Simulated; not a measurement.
# Cu2O (Cuprite): the band gap under zero-point and thermal motion

Wanted: the zero-point renormalisation and temperature dependence of the gap of Cu2O (Cuprite). The cell was relaxed beforehand at this level; its volume lies 2.6 % under that of the starting entry.

Main program and level: unnamed code; DFT PBEsol, scalar-relativistic, plane waves, PAW.

Experimental background.

“Phonons, Nature of Bonding and Their Relation to Anomalous Thermal Expansion Behavior of M2O (M=Au, Ag, Cu)” (2013, arxiv:1311.4701) quotes from earlier work for Cu2O, cuprite, simple cubic (powder): lattice constant a (cubic lattice parameter) 4.268 Å at 293 K [room-temperature value, includes thermal expansion effects]; bulk modulus 112 GPa [literature value, measurement temperature not stated; probably derived from elastic …].

For Cu2O, cuprite (literature value for bulk), “Importance of surface oxygen vacancies for ultrafast hot carrier relaxation and transport in Cu2O” (2021, arxiv:2103.03167) quotes earlier work: band gap (direct band gap, experimental column) 2.17 eV.

“Magneto-absorption spectra of hydrogen-like yellow exciton series in cuprous oxide: excitons in strong magnetic fields” (2018, pmc:5959916) reports for Cu2O, cuprite, by magneto-absorption up to 32 T with exciton level fit (floating-zone single crystal, polished 40 um platelet, [100] orientation, 1.2 K): effective mass (electron, lowest conduction band at Gamma, in m0) 1 m0 [Model-dependent fit of exciton levels in magnetic field; may include polaronic enhancement].

The database entry behind the starting cell differs from later determinations by our own check (0.1 to 0.3 % short, probably kX units), so it need not match the best structure at ambient conditions.

## (1) The starting structure

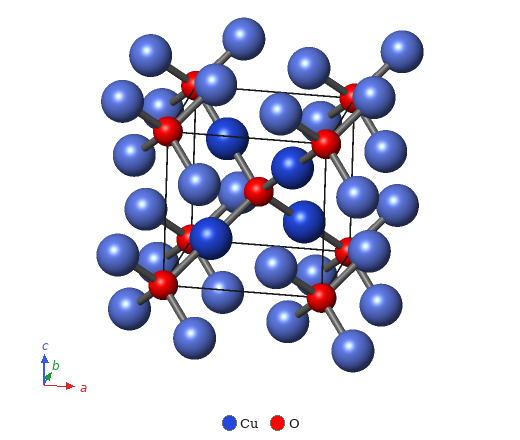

The starting structure, seen slightly off an axis (copper blue, oxygen red). Some periodic images of atoms are drawn too.

## (2) Tight relaxation

The runs that follow take small differences, which need a base closer to rest than an ordinary relaxation gives.

input.yaml

```yaml
crystal:
  lattice:
    - [4.2223527861, 0.0, 0.0]
    - [0.0, 4.2223527861, 0.0]
    - [0.0, 0.0, 4.2223527861]
  atoms:
    - { symbol: Cu, position: [0.25, 0.25, 0.25] }
    - { symbol: Cu, position: [0.25, 0.75, 0.75] }
    - { symbol: Cu, position: [0.75, 0.75, 0.25] }
    - { symbol: Cu, position: [0.75, 0.25, 0.75] }
    - { symbol: O, position: [0.0, 0.0, 0.0] }
    - { symbol: O, position: [0.5, 0.5, 0.5] }
kpoints:
  mp_grid: { grid: [8, 8, 8] }
hamiltonian:
  xc: pbesol
scf:
  occupations: { method: fixed }
output:
  forces: true
  stress: true
  eigenvalues: true
relax:
  adjacent_minimum: "off"
  f_tol: 0.001
  max_steps: 60
  cell: { stress_tol: 0.01 }
```

On the command line:

```
$ dft run input.yaml --threads 16 --pin off --max-ram 61440MiB --backend cuda --events-out ev --progress --plain --runs-dir out
```

Numbers of over 12 decimals in the logs are rounded to 6 here.

Output:

```text
Engine: dft, aarch64-unknown-linux-gnu
Pseudopotentials: kind: paw
Pseudopotential: Cu, paw, valence charge 19, recommended cutoff 420 eV (normal), Cu.paw
Pseudopotential: O, paw, valence charge 6, recommended cutoff 420 eV (normal), O.paw
Functional definition: PBEsol
  exchange = pbesol_x
  correlation = pbesol_c
concurrent solve slots: 12 of 16 are kept, ahead of what memory takes: no pass of the eigensolver takes more rounds on 12
[...]
Crystal: 6 atoms, lattice volume = 75.277 Å³
Basis set: ecut = 420 eV, 1419 PW (Γ), exchange–correlation on 60×60×60 points (8 copies of the dense FFT grid, shifted against one another)
Bands: 53, of which v1, the nominal top of the filled ones, is band 44 counted from 1 (43 counted from 0)
Symmetry: 48 space group operations
Space group: Pn-3m (ITA 224), of the structure as read, at distance tolerance 4.2e-5 Å
k-points: 35 of 512
Non-local potential: Cu, projectors of the file, l = 0: 3, l = 1: 2, l = 2: 3, l = 3: 1
Non-local potential: O, projectors of the file, l = 0: 2, l = 1: 2, l = 2: 1
PAW form: soft (Blöchl's): semilocal exchange-correlation on the pseudo side does not see the compensation charge
PAW frozen core: Cu, regenerated for the run's functional, and the local potential with it (the file was generated under x = pbe(κ = 0.804, μ = 0.219515), c = pbe(β = 0.066725))
PAW frozen core: O, regenerated for the run's functional, and the local potential with it (the file was generated under x = pbe(κ = 0.804, μ = 0.219515), c = pbe(β = 0.066725))
PAW one-centre angular grid: Cu, 590 points (default); XC on 64 Gauss nodes
PAW one-centre angular grid: O, 110 points (default); XC on 64 Gauss nodes
Initial density: superposition of atomic densities (neutral atoms: chi_scale 0, normalization atom), corrected by the library's trained network
Initial wavefunctions: pseudopotential atomic-orbital guess
[...]
Functional: x = pbesol(κ = 0.804, μ = 0.123457), c = pbesol(β = 0.046)
SCF iter   1: F=—  HF=-27473.994182 eV  |F-HF|=—  |Δ(HF+E_count)|=         —  Δρ=2.02e-2  dr2=2.02e-1  ethr=1.77e-3  ⟨swp⟩=4.9  Hψ=6027  notcnv=0  defer=222
preconditioner: auto → Resta (q_TF=auto, 2.800 Å⁻¹)  ε∞=11.1  [insulator: Δε(μ)=0.555 eV  Ē_g=10.070 eV  n_scr=26 (ndim 8)  ℏωp=32.0 eV  f_vac=0.018  ε∞_Penn≈11.1]
SCF iter   2: F=—  HF=-27473.960873 eV  |F-HF|=—  |Δ(HF+E_count)|=   3.33e-2  Δρ=9.83e-3  dr2=3.76e-2  ethr=2.29e-4  ⟨swp⟩=2.2  Hψ=3178  notcnv=0  defer=229
[...]
SCF iter   8: F=-27473.945841 eV  HF=-27473.945841 eV  |F-HF|=3.33e-9  |Δ(HF+E_count)|=   3.71e-8  Δρ=4.87e-6  dr2=1.56e-8  ethr=1.14e-10  ⟨swp⟩=8.8  Hψ=8790  notcnv=0
SCF 1 converged in 8 iterations: F = -27473.945841 eV  dr2 = 1.56e-8
  greatest PAW one-centre occupation: 1.000 electrons in one spin orbital (limit 2), on the Cu atom at site 2 (counted from 0), in its partial waves of l = 0
relax step   1: F+E_penalty+E_count = -27473.94584087 eV  Δ(F+E_penalty+E_count) = +0.000e0 eV  max|allowed force component| = 2.424e-29 eV/Å  Δτ_max = 0.0000 Å  P = -0.002 GPa  Ω = 75.277 Å³  (8 SCF iters, dr2 threshold 1.00e-7 eV, accepted)
concurrent solve slots: 12 of 16 are kept, ahead of what memory takes: no pass of the eigensolver takes more rounds on 12
[...]
iter 1 solved again at ethr=8.86e-8 eV; its pass at ethr=3.10e-3 eV (dr2=7.80e-5 eV) is discarded
SCF iter   1: F=—  HF=-27473.945288 eV  |F-HF|=—  |Δ(HF+E_count)|=         —  Δρ=5.23e-6  dr2=1.77e-8  ethr=8.86e-8  ⟨swp⟩=3.0  Hψ=10002  notcnv=0  defer=236
eigensolver tolerance schedule: the retry pair's looser diagonalisation over-reported the residual by 4401.08 of it (diagonalisation noise at 0.14 of the residual, at the tolerance the schedule requests for it); recorded, not acted on — ethr = c·dr2/N_el stays at c = 1.0e-1
preconditioner: auto → Resta (q_TF=auto, 2.800 Å⁻¹)  ε∞=10.9  [insulator: Δε(μ)=0.561 eV  Ē_g=10.168 eV  n_scr=26 (ndim 8)  ℏωp=32.0 eV  f_vac=0.015  ε∞_Penn≈10.9]
SCF iter   2: F=—  HF=-27473.945841 eV  |F-HF|=—  |Δ(HF+E_count)|=   5.53e-4  Δρ=5.08e-6  dr2=9.10e-9  ethr=2.01e-11  ⟨swp⟩=2.6  Hψ=3465  notcnv=0  defer=120
SCF iter   3: F=—  HF=-27473.945841 eV  |F-HF|=—  |Δ(HF+E_count)|=  5.09e-10  Δρ=2.32e-6  dr2=3.80e-9  ethr=1.03e-11  ⟨swp⟩=2.0  Hψ=2511  notcnv=0  defer=120
SCF iter   4: F=—  HF=-27473.945841 eV  |F-HF|=—  |Δ(HF+E_count)|=   1.48e-9  Δρ=9.42e-7  dr2=6.10e-10  ethr=4.32e-12  ⟨swp⟩=1.7  Hψ=2348  notcnv=0  defer=120
SCF iter   5: F=—  HF=-27473.945841 eV  |F-HF|=—  |Δ(HF+E_count)|=  2.51e-10  Δρ=2.93e-7  dr2=3.52e-11  ethr=1.00e-12  ⟨swp⟩=2.4  Hψ=2535  notcnv=0  defer=120
SCF iter   6: F=—  HF=-27473.945841 eV  |F-HF|=—  |Δ(HF+E_count)|=  2.18e-11  Δρ=1.10e-7  dr2=6.67e-12  ethr=1.00e-12  ⟨swp⟩=1.0  Hψ=1751  notcnv=0  defer=120
SCF iter   7: F=-27473.945841 eV  HF=-27473.945841 eV  |F-HF|=1.46e-11  |Δ(HF+E_count)|=  3.64e-12  Δρ=6.22e-8  dr2=1.81e-12  ethr=1.00e-12  ⟨swp⟩=9.9  Hψ=8535  notcnv=0
SCF 2 converged in 7 iterations: F = -27473.945841 eV  dr2 = 1.81e-12
  greatest PAW one-centre occupation: 1.000 electrons in one spin orbital (limit 2), on the Cu atom at site 0 (counted from 0), in its partial waves of l = 0
relax step   2: F+E_penalty+E_count = -27473.94584088 eV  Δ(F+E_penalty+E_count) = -6.883e-9 eV  max|allowed force component| = 7.710e-19 eV/Å  Δτ_max = 0.0000 Å  P = -0.002 GPa  Ω = 75.277 Å³  stress off target by 1.81e-3 GPa  SCF on the basis re-selected at this cell (its energy is not comparable with the rows above)  (7 SCF iters)
basis re-selected at this cell: Δ(F+E_penalty+E_count) = -6.883e-9 eV, ΔP = +0.000 GPa vs the last step (what re-selecting the basis moved, of the pressure what is left beyond the Pulay correction that the steps carried, after the strain that the cell walked since its last selection, with what the two solves' SCF thresholds leave and, on support functions, any second-order correction that the steps lacked; it is no m [...]
SCF converged after 7 iterations
Free energy (F): -27473.945841 eV
Harris-Foulkes:  -27473.945841 eV  (|F-HF|=1.46e-11)
Internal energy: -27473.945841 eV  (E = F + TS)
E sigma→0 (E₀):  -27473.945841 eV
Fermi energy:    11.297741 eV
--- Per-component energies (eV) ---
  E_band       = -1807.683453
  E_kinetic    = 1545.050505
  E_local      = -19546.506878  (includes V_loc(G=0)·N_el)
  E_nonlocal   = 1682.988234
  E_hartree    = 8520.621118
  E_xc         = -494.751553
  E_vxc        = -639.277219  (∫ρ·V_xc dr)
  E_paw        = -6822.763820  (= ΣΔE_a)
  E_vpaw       = -1891.186191  (= ΣTr[D̂ρ^β])
  E_aug_tail   = 0.005708  (compensation charges beyond the density's cutoff)
  E_ewald      = -12359.484539
  E_core_change = 0.895385  (= ΣΔE_core)
  E_smearing   = -0.000000  (= −TS)
  E_closure    = 0.000000  (closes the sum)
  Σ components = -27473.945841   (vs F -27473.945841, Δ=0.00e0)
--- Forces (eV/Å), atoms counted from 1 ---
  atom   1  Cu     0.00000000    -0.00000000     0.00000000
  atom   2  Cu     0.00000000    -0.00000000    -0.00000000
  atom   3  Cu     0.00000000    -0.00000000    -0.00000000
  atom   4  Cu     0.00000000    -0.00000000     0.00000000
  atom   5  O     -0.00000000    -0.00000000     0.00000000
  atom   6  O     -0.00000000    -0.00000000     0.00000000
  max |Σ_I F_I| component: 2.31e-18 eV/Å
--- Stress (GPa, compression-positive) ---
       -0.001808       0.000000       0.000000
        0.000000      -0.001808       0.000000
        0.000000       0.000000      -0.001808
  P = ⅓ Tr σ = -0.0018 GPa (-0.018 kbar)
--- Band table (eV; the first three rows and the last of 35) ---
  k-point 0: bands = [... 40 lower, 9.6858, 11.2977, 11.2977, 11.2977, 11.8584, 12.3512, 12.3512, 19.3243, ... 5 higher]
  k-point 1: bands = [... 40 lower, 9.6694, 10.6447, 11.2568, 11.2568, 11.9956, 12.6194, 13.0543, 18.9751, ... 5 higher]
  k-point 2: bands = [... 40 lower, 9.6869, 9.8390, 11.1396, 11.1396, 12.3876, 13.3110, 13.8532, 18.2563, ... 5 higher]
  k-point 34: bands = [... 40 lower, 10.2644, 10.7084, 10.7084, 10.7084, 13.6240, 13.6240, 13.6240, 16.2318, ... 5 higher]
--- Relaxed structure (1 steps of the walk, 1 accepted, 1 SCFs on fresh bases) ---
  F+E_penalty+E_count = -27473.94584088 eV   max|allowed force component| = 7.710e-19 eV/Å   (the final SCF, on the basis selected at the relaxed cell)
  cell:  # Å, volume = 75.2772 Å³
    - [4.2223527861, 0.0, 0.0]
    - [0.0, 4.2223527861, 0.0]
    - [0.0, 0.0, 4.2223527861]
  atoms:
    - { symbol: Cu, position: [0.25, 0.25, 0.25] }
    - { symbol: Cu, position: [0.25, 0.75, 0.75] }
    - { symbol: Cu, position: [0.75, 0.75, 0.25] }
    - { symbol: Cu, position: [0.75, 0.25, 0.75] }
    - { symbol: O, position: [0.0, 0.0, 0.0] }
    - { symbol: O, position: [0.5, 0.5, 0.5] }
```

The job ended after 3 s (1 × NVIDIA GB200 with 16 threads of Arm Neoverse V2, shared host; peak memory 1.1 GiB; 6.4 s of CPU time).

Little changed from the start: no atom moved by 0.005 Å and no cell edge by 0.1 %.

Numbers from this step:

```
free energy                         : -27473.9458 eV
pressure                            : -0.001808 GPa
energy per atom                     : -4578.9910 eV
volume per atom                     : 12.55 Å³
VBM k                               : 0, 0, 0
CBM k                               : 0, 0, 0
gap on the ground-state mesh        : 0.5607 eV
direct gap on the ground-state mesh : 0.5607 eV
```

## (3) Curvature at the band edges

Central differences along 13 directions give the curvature at each extremum. Two step lengths are used, which the caption names.

input.yaml, the sections that differ from step 2:

```yaml
scf:
  occupations: { method: gaussian, width: 0.01 }
  n_extra_bands: 12
output:
  eigenvalues: true
  eigenstates:
    kpoints:
      - [0.0, 0.0, 0.0]
      - [0.005376067, 0.0, 0.0]
      - [0.0, 0.005376067, 0.0]
      - [0.0, 0.0, 0.005376067]
      - [0.003801453, 0.003801453, 0.0]
      - [0.003801453, -0.003801453, 0.0]
      - [0.003801453, 0.0, 0.003801453]
      - [0.003801453, 0.0, -0.003801453]
      [... 151 more points cut here ...]
checkpoint:
  read: start.run
  write: ck
  compress: false
  write_wavefunctions: false
  write_every: 100000
# crystal, kpoints, hamiltonian: as in step 2
# relax: removed
```

Output:

```text
Warning: checkpoint.read: basis.xc_grid differs: saved 2, current 1 (points along each axis for each point of the dense box; where the key is left out runs that use forces, runs that use the stress, dielectric runs by a finite field, finite-displacement phonons, runs of phonons.displacement_patterns under a GGA or a meta-GGA, phonons by method: dfpt, dielectric runs by the response, runs on support functions, runs on [...]
[...]
device memory: the entry about to start is reckoned to put 8.2 GiB on a device that reports 182.5 GiB free
GPU FFT provider: cuFFT
GPU libraries: cuBLAS 13.8.1, cuFFT 12.4.0, cuSOLVER 12.3.2
GPU matrix products: emulated (plane waves: as basis.precision tells), large ones in fixed point in workspaces of 1.00 GiB
Crystal: 6 atoms, lattice volume = 75.277 Å³
Basis set: ecut = 420 eV, 1419 PW (Γ)
Bands: 56, of which v1, the nominal top of the filled ones, is band 44 counted from 1 (43 counted from 0)
Symmetry: 48 space group operations
[...]
k-points: 35 of 512
[...]
GPU buffer pool allocated for 27000 grid points (all kernels)
GPU transforms: local potential and band sums: pruned to the plane-wave sphere, on 30×30×30
[...]
SCF iter   2: F=-27473.945846 eV  HF=-27473.945846 eV  |F-HF|=5.09e-11  |Δ(HF+E_count)|=   2.19e-8  Δρ=3.77e-7  dr2=6.95e-11  ethr=1.00e-12  ⟨swp⟩=5.3  Hψ=6959  notcnv=0
SCF 1 converged in 2 iterations: F = -27473.945846 eV  dr2 = 6.95e-11
[...]
NSCF: frozen V_eff on 159 k-points, pencils in batches of 32, up to order 252
SCF converged after 2 iterations
Free energy (F): -27473.945846 eV
[...]
Internal energy: -27473.945846 eV  (E = F + TS)
E sigma→0 (E₀):  -27473.945846 eV
Fermi energy:    11.578175 eV
[...]
--- Band table (eV; the first three rows and the last of 35) ---
  k-point 0: bands = [... 40 lower, 9.6858, 11.2977, 11.2977, 11.2977, 11.8584, 12.3512, 12.3512, 19.3243, ... 8 higher]
  k-point 1: bands = [... 40 lower, 9.6694, 10.6447, 11.2568, 11.2568, 11.9956, 12.6194, 13.0543, 18.9751, ... 8 higher]
  k-point 2: bands = [... 40 lower, 9.6869, 9.8390, 11.1396, 11.1396, 12.3876, 13.3110, 13.8532, 18.2563, ... 8 higher]
  k-point 34: bands = [... 40 lower, 10.2644, 10.7084, 10.7084, 10.7084, 13.6240, 13.6240, 13.6240, 16.2318, ... 8 higher]
```

It took 2.5 s on 1 × NVIDIA GB200 with 16 threads; peak memory 1.1 GiB; 4.4 s of CPU time.

Numbers from this step:

- gap: 0.5607 eV
- least direct gap at the extrema: 0.5607 eV

Principal masses from central differences at 0.008 and 0.03 1/Å; none where several bands meet, where no mass tensor could be fitted or where the gap at the point is too small for a parabola. Band extrema:

```tsv
band	point	k1	k2	k3	valleys in the zone	degeneracy	E - E_VBM (eV)	direct gap there (eV)	m1 (m_e)	m2 (m_e)	m3 (m_e)	DOS mass of one valley (m_e)	conductivity mass (m_e)	non-parabolicity (1/eV)
conduction	(0,0,0)	0	0	0	1	1	0.5607	0.5607	0.954	0.954	0.954	0.954	0.954	-
valence	(0,0,0)	0	0	0	1	3	0	0.5607	-	-	-	-	-	-
valence	(-0.5,-0.5,-0.5)	-0.5	-0.5	-0.5	1	3	-0.5893	2.916	-	-	-	-	-	-
```

Cartesian directions of the cell. Directional masses, by row:

```tsv
band	point	branch from the edge	offset from the edge (eV)	m along 100 (m_e)	m along 010 (m_e)	m along 001 (m_e)	m along 110 (m_e)	m along 101 (m_e)	m along 011 (m_e)	m along 111 (m_e)
conduction	(0,0,0)	1	0	0.951	0.951	0.951	0.953	0.953	0.953	0.957
valence	(0,0,0)	1	0	3.18	3.18	3.18	3.18	3.18	3.18	2.97
valence	(0,0,0)	2	0	3.18	3.18	3.18	0.411	0.411	0.411	0.222
valence	(0,0,0)	3	0	0.115	0.115	0.115	0.152	0.152	0.152	0.222
valence	(-0.5,-0.5,-0.5)	1	0	13.9	13.9	13.9	18.1	18.1	18.1	2.23
valence	(-0.5,-0.5,-0.5)	2	0	0.81	0.81	0.81	0.809	0.809	0.809	2.23
valence	(-0.5,-0.5,-0.5)	3	0	0.81	0.81	0.81	0.8	0.8	0.8	0.606
```

The refined gap is 0.561 eV, within a few meV of the value on the ground-state mesh. The valence top is threefold here, which spin–orbit coupling would split.

[end of part 1 of 5]

[Launcher and loader lines and one remark on files are left out of these logs.]

[Logs are printed without paths, hosts, clocks, repeated set-up lines and the standing remarks that a program may print on its own settings, such as how far it seeks lower states.]

[Hosts, paths, dates, database ids (printed as entryN), source tags and the programs' standing remarks are cut or masked in the printed files.]
